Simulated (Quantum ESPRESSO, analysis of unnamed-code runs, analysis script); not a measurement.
## F_O in SnO2 (P4_2/mnm): levels at two cutoffs (Quantum ESPRESSO)

Aim: the levels and formation energies of F_O in SnO2 (P4_2/mnm), first at a low plane-wave cutoff, which gives cheap structures, then at a higher one. The model is a cell of 72 host atoms with 1 O taken out and 1 F put in.

Method: two cutoffs on one cell, in Quantum ESPRESSO 7.5.

### 1. The starting structure

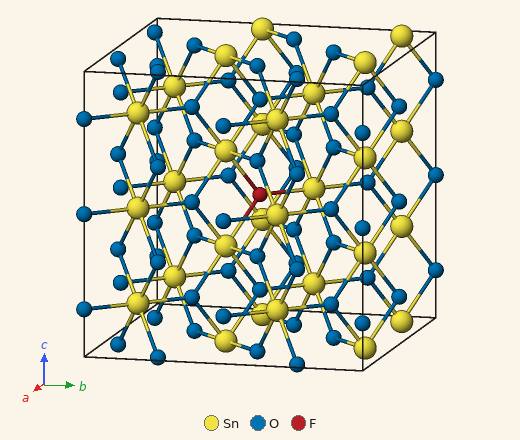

The cell as given, slightly off an axis (tin yellow, oxygen blue, fluorine red). Bonds to atoms that aren't drawn are left out. Some periodic images of atoms are drawn too.

The cell holds 72 atoms: 24 Sn, 47 O and 1 F. Cell: a = 9.545 Å, b = 9.545 Å, c = 9.642 Å, α = 90.0°, β = 90.0°, γ = 90.0°. It derives from SnO2 (space group P4_2/mnm). Nearest the centre at fractional (0.403, 0.597, 0.500): F28 at 0.00 Å, Sn25 at 2.07 Å, Sn62 at 2.07 Å, Sn68 at 2.07 Å, O45 at 2.61 Å, O29 at 2.93 Å, O65 at 2.93 Å, O12 at 2.93 Å.

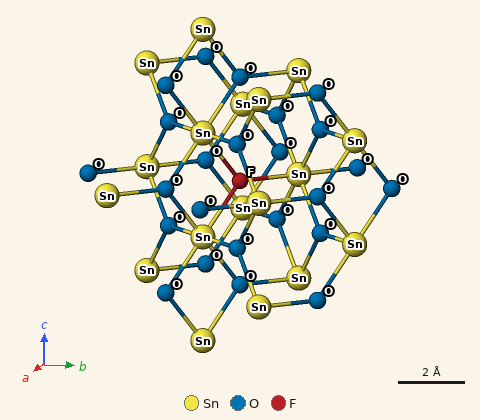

The atoms within 5 Å of the centre.

As a file:

```xyz
72
Lattice="9.5451 0.0000 0.0000 0.0000 9.5451 0.0000 0.0000 0.0000 9.6416" Properties=species:S:1:pos:R:3 pbc="T T T"
Sn    2.3863    2.3863    1.6069
Sn    0.0000    0.0000    0.0000
O     0.9244    3.8481    1.6069
O     3.8481    0.9244    1.6069
O     1.4618    1.4618    0.0000
O     3.3107    3.3107    0.0000
Sn    2.3863    2.3863    4.8208
Sn    0.0000    0.0000    3.2139
O     0.9244    3.8481    4.8208
O     3.8481    0.9244    4.8208
O     1.4618    1.4618    3.2139
O     3.3107    3.3107    3.2139
Sn    2.3863    2.3863    8.0347
Sn    0.0000    0.0000    6.4278
O     0.9244    3.8481    8.0347
O     3.8481    0.9244    8.0347
O     1.4618    1.4618    6.4278
O     3.3107    3.3107    6.4278
Sn    2.3863    7.1588    1.6069
Sn    0.0000    4.7726    0.0000
O     0.9244    8.6207    1.6069
O     3.8481    5.6970    1.6069
O     1.4618    6.2344    0.0000
O     3.3107    8.0833    0.0000
Sn    2.3863    7.1588    4.8208
Sn    0.0000    4.7726    3.2139
O     0.9244    8.6207    4.8208
F     3.8481    5.6970    4.8208
O     1.4618    6.2344    3.2139
O     3.3107    8.0833    3.2139
Sn    2.3863    7.1588    8.0347
Sn    0.0000    4.7726    6.4278
O     0.9244    8.6207    8.0347
O     3.8481    5.6970    8.0347
O     1.4618    6.2344    6.4278
O     3.3107    8.0833    6.4278
Sn    7.1588    2.3863    1.6069
Sn    4.7726    0.0000    0.0000
O     5.6970    3.8481    1.6069
O     8.6207    0.9244    1.6069
O     6.2344    1.4618    0.0000
O     8.0833    3.3107    0.0000
Sn    7.1588    2.3863    4.8208
Sn    4.7726    0.0000    3.2139
O     5.6970    3.8481    4.8208
O     8.6207    0.9244    4.8208
O     6.2344    1.4618    3.2139
O     8.0833    3.3107    3.2139
Sn    7.1588    2.3863    8.0347
Sn    4.7726    0.0000    6.4278
O     5.6970    3.8481    8.0347
O     8.6207    0.9244    8.0347
O     6.2344    1.4618    6.4278
O     8.0833    3.3107    6.4278
Sn    7.1588    7.1588    1.6069
Sn    4.7726    4.7726    0.0000
O     5.6970    8.6207    1.6069
O     8.6207    5.6970    1.6069
O     6.2344    6.2344    0.0000
O     8.0833    8.0833    0.0000
Sn    7.1588    7.1588    4.8208
Sn    4.7726    4.7726    3.2139
O     5.6970    8.6207    4.8208
O     8.6207    5.6970    4.8208
O     6.2344    6.2344    3.2139
O     8.0833    8.0833    3.2139
Sn    7.1588    7.1588    8.0347
Sn    4.7726    4.7726    6.4278
O     5.6970    8.6207    8.0347
O     8.6207    5.6970    8.0347
O     6.2344    6.2344    6.4278
O     8.0833    8.0833    6.4278
```

Known beforehand: the electronic dielectric constant, (4.58, 4.58, 4.84) along x, y and z, and the static one, (13.34, 13.34, 10.15) along x, y and z, from a response run on this crystal (DFPT, PBEsol, ph.x of Quantum ESPRESSO) at that run's own cell.

The cell's shortest repeat is 9.5 Å.

### 2. The charge states at 27 Ry

Each charge needs its own total energy at its own relaxed structure. The first state starts from small random displacements of the atoms near the defect, and the others from the structure of a charge already relaxed. A uniform background keeps charged cells neutral.

Method: Quantum ESPRESSO plane-wave DFT, PBEsol, GBRV 1.5 PBEsol potentials. One state in full; the table below says how the others differ.

File pw.in:

```
&CONTROL
  calculation = 'relax'
  prefix = 'pwscf'
  outdir = './tmp'
  pseudo_dir = './pseudo'
  tprnfor = .true.
  disk_io = 'low'
  nstep = 70
  forc_conv_thr = 0.0019
  etot_conv_thr = 0.0001
/
&SYSTEM
  ibrav = 0
  nat = 72
  ntyp = 3
  ecutwfc = 27
  ecutrho = 216
  nbnd = 317
  occupations = 'fixed'
  tot_charge = -1
  nosym = .true.
/
&ELECTRONS
  conv_thr = 7d-08
  electron_maxstep = 100
  mixing_beta = 0.5
/
&IONS
  ion_dynamics = 'bfgs'
/
ATOMIC_SPECIES
Sn   118.7100 sn_pbesol_v1.4.uspp.F.UPF
O     15.9990 o_pbesol_v1.2.uspp.F.UPF
F     18.9984 f_pbesol_v1.4.uspp.F.UPF
CELL_PARAMETERS angstrom
   9.5451098354    0.0000000000    0.0000000000
   0.0000000000    9.5451098354    0.0000000000
   0.0000000000    0.0000000000    9.6416253867
ATOMIC_POSITIONS crystal
Sn     0.2500000000    0.2500000000    0.1666666666
Sn     0.0000000000    0.0000000000    0.0000000000
[... 15 atom lines left out ...]
O      0.3519669032    0.3475278523    0.6657885528
[... 6 atom lines left out ...]
Sn     0.2472987140    0.7515196859    0.4958193317
[... 2 atom lines left out ...]
F      0.4033948384    0.5959841559    0.5051089643
O      0.1570751576    0.6544959361    0.3364998976
O      0.3418282789    0.8482809015    0.3337546088
[... 4 atom lines left out ...]
O      0.1538929592    0.6579683104    0.6647670803
O      0.3438981102    0.8469597301    0.6623834116
[... 8 atom lines left out ...]
O      0.5965802696    0.3979240080    0.4997859756
[... 16 atom lines left out ...]
Sn     0.4994304767    0.5042150457    0.3363602836
[... 2 atom lines left out ...]
O      0.6486324190    0.6547552506    0.3312452094
[... 2 atom lines left out ...]
Sn     0.5030340060    0.4979306419    0.6703645384
[... 2 atom lines left out ...]
O      0.6510189897    0.6576287041    0.6649971451
O      0.8468490782    0.8468490782    0.6666666667
K_POINTS crystal
1
0.25 0.25 0.25 1.0
```

File pp_potential.in:

```
&INPUTPP
  prefix = 'pwscf'
  outdir = './tmp'
  filplot = 'potential.dat'
  plot_num = 11
/
&PLOT
  nfile = 1
  filepp(1) = 'potential.dat'
  iflag = 3
  output_format = 6
  fileout = 'potential.cube'
/
```

Started as:

```
$ OMP_NUM_THREADS=1 mpirun -n 4 pw.x -in pw.in > pw.out
$ OMP_NUM_THREADS=1 mpirun -n 4 pp.x -in pp_potential.in > pp_potential.out
```

The program printed:

```text
[shortened: banners, details of potentials and solvers, and blank lines are left out]
     one sub-group per band group will be used
     scalapack distributed-memory algorithm (size of sub-group:  2*  2 procs)
     bravais-lattice index     =            0
     lattice parameter (alat)  =      18.0376  a.u.
     unit-cell volume          =    5928.0071 (a.u.)^3
     number of atoms/cell      =           72
     number of atomic types    =            3
     number of electrons       =       626.00
     number of Kohn-Sham states=          317
     kinetic-energy cutoff     =      27.0000  Ry
     charge density cutoff     =     216.0000  Ry
     scf convergence threshold =      7.0E-08
     mixing beta               =       0.5000
     number of iterations used =            8  plain     mixing
     energy convergence thresh.=      1.0E-04
     force convergence thresh. =      1.9E-03
     Exchange-correlation= SLA  PW   PSX  PSC
                           (   1   4  10   8   0   0   0)
[...]
total energy              =   -5375.52994646 Ry
     estimated scf accuracy    <          1.6E-09 Ry
     iteration #  8     ecut=    27.00 Ry     beta= 0.50
[...]
k = 0.2500 0.2500 0.2475 ( 14064 PWs)   bands (ev):
   -14.8012 -11.8662 -11.7651 -11.7303 -11.7129 -11.6939 -11.6624 -11.6430
[...]
highest occupied, lowest unoccupied level (ev):    11.0375   12.4670
!    total energy              =   -5375.52994646 Ry
     estimated scf accuracy    <          1.2E-10 Ry
[...]
convergence has been achieved in   8 iterations
     Forces acting on atoms (cartesian axes, Ry/au):
     atom    1 type  1   force =     0.00008355   -0.00008653    0.00032810
[...]
Total force =     0.005300     Total SCF correction =     0.000051
[...]
bfgs converged in  11 scf cycles and  10 bfgs steps
[...]
End of BFGS Geometry Optimization
     Final energy             =   -5375.5299464571 Ry
[...]
ATOMIC_POSITIONS (crystal)
Sn               0.2494839845        0.2506699038        0.1663723056
[...]
JOB DONE.
```

Run time: 19 min. Hardware: 4 MPI ranks of Arm Neoverse V2, shared host; peak memory 2.1 GiB; 75 min of CPU time.

The runs, on 4 MPI ranks of Arm Neoverse V2, shared host:

```
charge  moment held (μB)                k-points  occupations    outcome  force calls  largest force component (eV/Å)     time
    −1           no spin  one point at (¼, ¼, ¼)        fixed  converged           11                           0.038   19 min
    +1           no spin  one point at (¼, ¼, ¼)        fixed  converged            4                           0.022  5.8 min
     0                 1  one point at (¼, ¼, ¼)        fixed  converged            4                           0.017   12 min
```

### 3. The charge states at 40 Ry

Each charge needs its own total energy at its own relaxed structure. These runs start from structures relaxed at a lower cutoff in the same cell. A uniform background keeps charged cells neutral.

Method: Quantum ESPRESSO plane-wave DFT, PBEsol, GBRV 1.5 PBEsol potentials. One state in full; the table below says how the others differ.

File pw.in:

```
&CONTROL
  calculation = 'relax'
  prefix = 'pwscf'
  outdir = './tmp'
  pseudo_dir = './pseudo'
  tprnfor = .true.
  disk_io = 'low'
  nstep = 70
  forc_conv_thr = 0.00097
  etot_conv_thr = 0.0001
/
&SYSTEM
  ibrav = 0
  nat = 72
  ntyp = 3
  ecutwfc = 40
  ecutrho = 324
  nbnd = 317
  occupations = 'fixed'
  tot_charge = -1
  nosym = .true.
/
&ELECTRONS
  conv_thr = 7d-08
  electron_maxstep = 100
  mixing_beta = 0.5
/
&IONS
  ion_dynamics = 'bfgs'
/
ATOMIC_SPECIES
Sn   118.7100 sn_pbesol_v1.4.uspp.F.UPF
O     15.9990 o_pbesol_v1.2.uspp.F.UPF
F     18.9984 f_pbesol_v1.4.uspp.F.UPF
CELL_PARAMETERS angstrom
   9.5451098352    0.0000000000    0.0000000000
   0.0000000000    9.5451098352    0.0000000000
   0.0000000000    0.0000000000    9.6416253861
ATOMIC_POSITIONS crystal
Sn     0.2494839845    0.2506699038    0.1663723056
Sn     0.0025401242   -0.0026132307   -0.0002115346
[... 9 atom lines left out ...]
O      0.3467539857    0.3510299321    0.3347238770
[... 5 atom lines left out ...]
O      0.3476206080    0.3500443026    0.6655760223
[... 6 atom lines left out ...]
Sn     0.2393333985    0.7606315342    0.4997646173
[... 2 atom lines left out ...]
F      0.4009755243    0.5988698671    0.5000089531
O      0.1550043166    0.6518421067    0.3354058371
O      0.3475867731    0.8456570411    0.3358915011
[... 4 atom lines left out ...]
O      0.1542190446    0.6524422731    0.6636129143
[... 9 atom lines left out ...]
O      0.5950785015    0.4051515936    0.4997204940
[... 16 atom lines left out ...]
Sn     0.5077952019    0.4923007543    0.3258190198
[... 2 atom lines left out ...]
O      0.6493951553    0.6530893318    0.3342234387
[... 2 atom lines left out ...]
Sn     0.5083318462    0.4917732944    0.6738749959
[... 2 atom lines left out ...]
O      0.6498277279    0.6527003042    0.6648494845
O      0.8465103116    0.8476138238    0.6669480035
K_POINTS crystal
1
0.25 0.25 0.25 1.0
```

pp_potential.in is that of step 2.

The program printed:

```text
[shortened: banners, details of potentials and solvers, and blank lines are left out]
[banner, memory and clock lines left out]
     one sub-group per band group will be used
     bravais-lattice index     =            0
     lattice parameter (alat)  =      18.0376  a.u.
     unit-cell volume          =    5928.0071 (a.u.)^3
     number of atoms/cell      =           72
     number of atomic types    =            3
     number of electrons       =       626.00
     number of Kohn-Sham states=          317
     kinetic-energy cutoff     =      40.0000  Ry
     charge density cutoff     =     324.0000  Ry
     scf convergence threshold =      7.0E-08
     mixing beta               =       0.5000
     number of iterations used =            8  plain     mixing
     energy convergence thresh.=      1.0E-04
     force convergence thresh. =      9.7E-04
     Exchange-correlation= SLA  PW   PSX  PSC
                           (   1   4  10   8   0   0   0)
     nstep                     =           70
[...]
energy             new  =   -5378.2949461758 Ry
     new trust radius        =       0.0018016918 bohr
[...]
ATOMIC_POSITIONS (crystal)
Sn               0.2494829025        0.2506644327        0.1663870253
[...]
Self-consistent Calculation
[...]
k = 0.2500 0.2500 0.2475 ( 25318 PWs)   bands (ev):
   -14.7143 -11.9331 -11.8335 -11.8039 -11.7845 -11.7649 -11.7312 -11.7157
[...]
highest occupied, lowest unoccupied level (ev):    11.0732   12.4878
!    total energy              =   -5378.29501632 Ry
[...]
convergence has been achieved in   6 iterations
     Forces acting on atoms (cartesian axes, Ry/au):
     atom    1 type  1   force =    -0.00006370   -0.00009762    0.00003516
[...]
Total force =     0.003493     Total SCF correction =     0.000106
[...]
bfgs converged in   3 scf cycles and   2 bfgs steps
[...]
End of BFGS Geometry Optimization
     Final energy             =   -5378.2950163241 Ry
[...]
ATOMIC_POSITIONS (crystal)
Sn               0.2494856649        0.2506577385        0.1664005869
```

Run time: 7.7 min. Hardware: 4 MPI ranks; peak memory 3.2 GiB.

The runs, on 4 MPI ranks of Arm Neoverse V2, shared host:

```
charge  moment held (μB)                k-points  occupations    outcome  force calls  largest force component (eV/Å)     time
    −1           no spin  one point at (¼, ¼, ¼)        fixed  converged            3                           0.019  7.7 min
    +1           no spin  one point at (¼, ¼, ¼)        fixed  converged            2                           0.023  5.5 min
     0                 1  one point at (¼, ¼, ¼)        fixed  converged            2                           0.021   12 min
```

### 4. Corrections

A charged cell interacts with its periodic copies and the background. The energy of a point charge, screened by the host's static dielectric constant, removes the leading part. The potential at far atoms (Gaussian weight of 0.7 Å), less the host's and less the model's, gives a shift, which enters times the charge. Each cutoff has its own host run, band edges and elemental references.

The cutoff of 27 Ry, by state, in eV:

```
charge  moment (μB)  energy over the host, electrons at the valence top  point-charge term  shift at far sites  its spread  correction
    −1            0                                            -219.412              0.174               0.115       0.068       0.059
    +1            0                                            -223.314              0.174              -0.031       0.066       0.143
     0            1                                            -221.373              0.000               0.041       0.065       0.000
```

The cutoff of 40 Ry, by state, in eV:

```
charge  moment (μB)  energy over the host, electrons at the valence top  point-charge term  shift at far sites  its spread  correction
    −1            0                                            -219.570              0.174               0.113       0.069       0.061
    +1            0                                            -223.521              0.174              -0.031       0.066       0.143
     0            1                                            -221.555              0.000               0.041       0.065       0.000
```

### 5. Side by side

Gap and levels in eV, each from its own valence top; in brackets without the correction:

```
cutoff    gap         (+1/0)         (0/−1)
 27 Ry  0.871  1.798 (1.941)  2.019 (1.960)
 40 Ry  0.905  1.823 (1.967)  2.045 (1.985)
```

Formation energies in eV, Fermi level at the valence top, the exchanged atoms taken from or given to their elements:

```
charge   27 Ry   40 Ry  difference
    +1  -1.934  -1.940      -0.006
     0  -0.136  -0.117       0.019
    −1   1.884   1.928       0.044
```

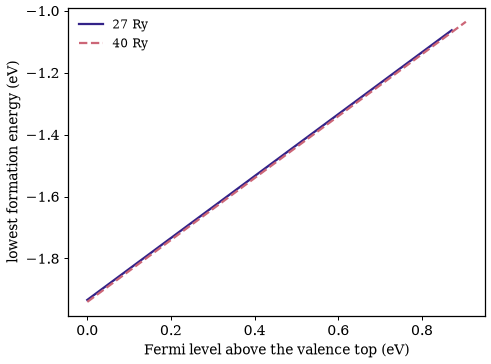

Lowest formation energy against the Fermi level, by cutoff.

### 6. Summary of results

| Item | Value |
| --- | --- |
| difference in the gap | 0.034 eV |
| largest difference in a level | 0.026 eV |
| largest difference in a formation energy | 0.044 eV |

**Reading.** The corrected levels differ by at most 0.026 eV, at (0/−1), the gaps by 0.034 eV and the formation energies by 0.044 eV. The cutoff of 27 Ry gives no stable level inside the gap between charges −1 and +1 (the lowest state changes at (+1/0) 1.80 and (0/−1) 2.02 eV), in a gap of 0.87 eV. The cutoff of 40 Ry gives no stable level inside the gap between charges −1 and +1 (the lowest state changes at (+1/0) 1.82 and (0/−1) 2.05 eV), in a gap of 0.90 eV. From the first structures the second relaxations gained under 0.001 eV. The remarks that follow take the numbers of the cutoff of 40 Ry. Of the steps between neighbouring charges, (+1/0) (1.82 eV) and (0/−1) (2.05 eV) lie outside the gap. Where such a step puts a carrier into a host band, it costs more at these k-points than at the band edge (no band-filling term is applied), and its value means little; where the carrier stays bound, the too small gap or a large relaxation puts the step outside. At charge −1 and 0 the highest filled level, taken at these k-points, reaches the height of the host's conduction bottom or passes it, so a bound state there is at best a resonance with the band. Under O-rich conditions the lowest formation energy of the charges run is negative for Fermi levels from 0.00 to 0.90 eV. Under Sn-rich conditions the lowest formation energy of the charges run is negative for Fermi levels from 0.00 to 0.90 eV. The foreign element is taken from its own standard phase; compounds that it forms with the host's elements would lower its chemical potential, for oxides and fluorides by several eV, and raise these energies as much, so the negative values may come from the reference alone. The elemental reference is the F2 molecule and O2 molecule, taken at 0 K, with no correction of the binding and no zero-point energy. Core time for the states listed: 2.5 h with the cutoff of 27 Ry, the first from displaced ideal sites and the others chained to it, 1.7 h with the cutoff of 40 Ry from relaxed ones, on shared hosts. Two cutoffs alone don't show that the higher one is converged. Keep in mind: one k-point off the zone centre stands for the whole zone; PBEsol makes the gap too small and tends to spread out bound carriers; spin–orbit coupling, which can matter with heavy atoms, is left out.

[Logs are printed without paths, hosts, clocks, repeated set-up lines and the standing remarks that a program may print on its own settings, such as how far it seeks lower states.]

[Hosts, paths, dates, database ids (printed as entryN), source tags and the programs' standing remarks are cut or masked in the printed files.]

[Where a table of states has a column of steps, it counts the stored structures, which are thinned; the runs took as many ionic steps or more.]

[For some hosts the program warned that the k-mesh of the response run may be too coarse for force constants and the static dielectric constant; such warnings are not shown here.]
